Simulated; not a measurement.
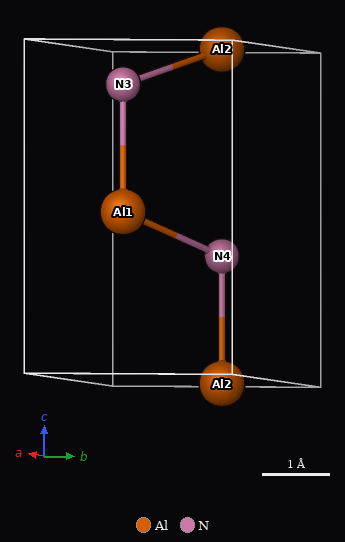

*The structure as given in the input (ball-and-stick view of the cell of the calculation, seen at an oblique angle; atoms are numbered from 1 in the order of the input).*

Near neighbours in the crystal (not all of them lie inside the picture): Al has 4 N at 1.90 to 1.91 Å; N has 4 Al at 1.90 to 1.91 Å.

# Single-point calculation of AlN

AlN (4 atoms in the cell), computed with DFT, PBE, plane waves, PAW, no spin polarisation.

The structure was made by swapping elements on the sites of another compound; it need not be a known phase. Figures and captions count atoms from 1; the log counts them from 0 in places.

### The input
```yaml
crystal:
  lattice:
    - [3.1302112384, 0.0, 0.0]
    - [-1.5651056192, 2.7108424516, 0.0]
    - [0.0, 0.0, 5.0183180124]
  atoms:
    - { symbol: Al, position: [0.6666666667, 0.3333333333, 0.4967623327] }
    - { symbol: Al, position: [0.3333333333, 0.6666666667, -0.0032376673] }
    - { symbol: "N", position: [0.6666666667, 0.3333333333, 0.8782376673] }
    - { symbol: "N", position: [0.3333333333, 0.6666666667, 0.3782376673] }
basis:
  ecutwfc: 420
kpoints:
  mp_grid: { grid: [12, 12, 6], shift: [0.5, 0.5, 0.5] }
hamiltonian:
  xc: pbe
scf:
  occupations: { method: gaussian, width: 0.02 }
  n_extra_bands: 4
output:
  forces: true
  eigenvalues: true
  stress: true
```

Launched with:
```bash
dft run input.yaml --threads 1 --pin off --max-ram 2560MiB --backend cpu --events-out ev --progress --plain --runs-dir out
```

### What the program printed
```
Warning: crystal.symmetry: narrowed to the stabiliser of the k-point mesh — unitary ops 12 → 4; excluded 8 operations that carry a point of the 12×12×6 mesh (shift [0.5, 0.5, 0.5]) off the mesh (the run samples exactly the mesh kpoints.mp_grid names, as under crystal.symmetry.detect: false, and its converged state has the mesh's symmetry, not the crystal's; ε∞, the Born charges and the force constants of a linear response (`dielectric:` by the response, `phonons.method: dfpt`) are averaged over those of the crystal's operations that the state keeps within a tolerance, where `mesh_tensors`, `unaveraged_element` or `gamma_mean_max_change_ev_ang2` stands beside them; a row that `dielectric.field_direction` solves alone is averaged likewise, with nothing beside; a Γ-centred mesh of equal divisions is mapped onto itself by every operation and keeps the whole group, as does a half-shifted one under kpoints.further_shifts: images)
scf.n_extra_bands = 4 over 8 filled bands (N_el = 16.0): the run solves 12 bands
Engine: dft, aarch64-unknown-linux-gnu
Pseudopotentials: kind: paw
Pseudopotential: Al, paw, valence charge 3, recommended cutoff 420 eV (normal), Al.paw
Pseudopotential: N, paw, valence charge 5, recommended cutoff 420 eV (normal), N.paw
Functional definition: PBE
  parameter kappa = 0.804
  parameter beta = 0.06672455060314922
  exchange = pbe_x(kappa = kappa, mu = beta*pi^2/3)
  correlation = pbe_c(beta = beta)
Crystal: 4 atoms, lattice volume = 42.583 Å³
Basis set: ecut = 420 eV, 833 PW (Γ), exchange–correlation on 48×48×72 points (8 copies of the dense FFT grid, shifted against one another)
Bands: 12, of which v1, the nominal top of the filled ones, is band 8 counted from 1 (7 counted from 0)
Symmetry: 4 space group operations
k-points: 126 of 864 (time reversal used)
Non-local potential: Al, projectors of the file, l = 0: 2, l = 1: 2, l = 2: 1
Non-local potential: N, projectors of the file, l = 0: 2, l = 1: 2, l = 2: 1
PAW form: soft (Blöchl's): semilocal exchange-correlation on the pseudo side does not see the compensation charge
PAW one-centre angular grid: Al, 110 points (default); XC on 64 Gauss nodes
PAW one-centre angular grid: N, 110 points (default); XC on 64 Gauss nodes
Initial density: superposition of atomic densities (neutral atoms: chi_scale 0, normalization atom), corrected by the library's trained network
Initial wavefunctions: pseudopotential atomic-orbital guess
Functional: x = pbe(κ = 0.804, μ = 0.2195149727645171), c = pbe(β = 0.06672455060314922)
SCF iter   1: F=—  HF=-1848.507780 eV  |F-HF|=—  |Δ(HF+E_count)|=         —  Δρ=8.18e-4  dr2=1.35e-4  ethr=1.77e-3  ⟨swp⟩=6.3  Hψ=10468  notcnv=0
preconditioner: auto → none  [insulator: Δε(μ)=4.388 eV  Ē_g=12.982 eV  σ=0.020 eV  W_gap=1.00  n_scr=2 (ndim 8)  ℏωp=22.8 eV  f_vac=0.000  D(μ)=0.00/eV (n_scr^D=0)  ε∞_Penn≈4.1]
SCF iter   2: F=—  HF=-1848.508082 eV  |F-HF|=—  |Δ(HF+E_count)|=   3.02e-4  Δρ=3.93e-4  dr2=1.96e-5  ethr=8.43e-7  ⟨swp⟩=2.4  Hψ=3610  notcnv=0
SCF iter   3: F=—  HF=-1848.507927 eV  |F-HF|=—  |Δ(HF+E_count)|=   1.55e-4  Δρ=7.23e-5  dr2=1.00e-6  ethr=1.23e-7  ⟨swp⟩=2.1  Hψ=2424  notcnv=0
iter 4 did not close the SCF: its close was put off for the readings that it lacked (scf_convergence_deferred on its scf_iter line)
SCF iter   4: F=-1848.507929 eV  HF=-1848.507929 eV  |F-HF|=1.53e-8  |Δ(HF+E_count)|=   2.58e-6  Δρ=1.01e-5  dr2=1.85e-8  ethr=6.27e-9  ⟨swp⟩=2.0  Hψ=2481  notcnv=0
iter 5 did not close the SCF: its close was put off for the readings that it lacked (scf_convergence_deferred on its scf_iter line)
SCF iter   5: F=-1848.507929 eV  HF=-1848.507929 eV  |F-HF|=3.95e-10  |Δ(HF+E_count)|=   1.80e-8  Δρ=1.86e-6  dr2=7.44e-10  ethr=1.15e-10  ⟨swp⟩=2.5  Hψ=2561  notcnv=0
SCF iter   6: F=-1848.507929 eV  HF=-1848.507929 eV  |F-HF|=1.27e-11  |Δ(HF+E_count)|=  9.09e-11  Δρ=2.30e-7  dr2=8.83e-12  ethr=4.65e-12  ⟨swp⟩=1.0  Hψ=4315  notcnv=0
SCF 1 converged in 6 iterations: F = -1848.507929 eV  dr2 = 8.83e-12
  greatest PAW one-centre occupation: 0.787 electrons in one spin orbital (limit 2), on the N atom at site 3 (counted from 0), in its partial waves of l = 0
SCF converged after 6 iterations
Free energy (F): -1848.507929 eV
Harris-Foulkes:  -1848.507929 eV  (|F-HF|=1.27e-11)
Internal energy: -1848.507929 eV  (E = F + TS)
E sigma→0 (E₀):  -1848.507929 eV
Fermi energy:    9.028644 eV
--- Per-component energies (eV) ---
  E_band       = 27.846013
  E_kinetic    = 317.315727
  E_local      = -451.616654  (includes V_loc(G=0)·N_el)
  E_nonlocal   = 110.503973
  E_hartree    = 156.643889
  E_xc         = -203.248563
  E_vxc        = -215.378050  (∫ρ·V_xc dr)
  E_paw        = -1190.066289  (= ΣΔE_a)
  E_vpaw       = -46.266936  (= ΣTr[D̂ρ^β])
  E_aug_tail   = 0.000195  (compensation charges beyond the density's cutoff)
  E_ewald      = -588.040207
  E_smearing   = -0.000000  (= −TS)
  E_closure    = 0.000000  (closes the sum)
  Σ components = -1848.507929   (vs F -1848.507929, Δ=0.00e0)
--- Forces (eV/Å), atoms counted from 1 ---
  atom   1  Al    -0.00000870     0.00000502    -0.00317457
  atom   2  Al     0.00000870    -0.00000502    -0.00317457
  atom   3  N     -0.00000800     0.00000462     0.00318604
  atom   4  N      0.00000800    -0.00000462     0.00318604
  max |Σ_I F_I| component: 2.29e-5 eV/Å
--- Stress (GPa, compression-positive) ---
       -0.009397       0.000204       0.000000
        0.000204      -0.009161       0.000000
        0.000000       0.000000       0.007139
  P = ⅓ Tr σ = -0.0038 GPa (-0.038 kbar)
--- Band table (eV; the first three rows and the last of 126) ---
  k-point 0: bands = ["-8.0213", "-6.0487", "1.2141", "5.8197", "5.9948", "6.3671", "6.7087", "6.8329", "11.4212", "13.7556", "17.0669", "17.5046"]
  k-point 1: bands = ["-7.8185", "-6.4052", "1.8761", "5.5617", "5.9234", "6.1093", "6.5652", "6.6102", "12.1553", "13.8365", "16.7107", "17.4642"]
  k-point 2: bands = ["-7.4360", "-6.9287", "2.9850", "4.2979", "6.1070", "6.2464", "6.3479", "6.4453", "13.0543", "13.6931", "16.5721", "17.0228"]
  k-point 125: bands = ["-5.9743", "-5.7754", "1.3804", "1.6744", "5.2216", "5.3507", "5.6975", "5.8259", "11.9831", "12.5327", "15.8824", "16.4566"]
```

### Key numbers

```json
{"quantity": "outcome", "value": "converged"}
{"quantity": "space group (tolerance 0.01 Å)", "value": "P6₃mc (186)"}
{"quantity": "electrons treated", "value": "16"}
{"quantity": "free energy", "value": "−1848.5079 eV"}
{"quantity": "Fermi energy", "value": "9.029 eV"}
{"quantity": "gap on the k-point mesh", "value": "4.39 eV"}
{"quantity": "pressure", "value": "0.00 GPa"}
{"quantity": "largest force (length of the vector)", "value": "0.003 eV/Å"}
{"quantity": "hardware", "value": "1 thread of Arm Neoverse V1, 24 GiB of memory available, shared host"}
{"quantity": "wall time", "value": "5.7 s"}
{"quantity": "peak memory", "value": "0.34 GiB"}
```

Settings chosen away from the usual ones: kpoints.mp_grid.shift set to [0.5, 0.5, 0.5]; scf.n_extra_bands set to 4. Warnings of the run: the k-point mesh lowers the symmetry that the run can use.
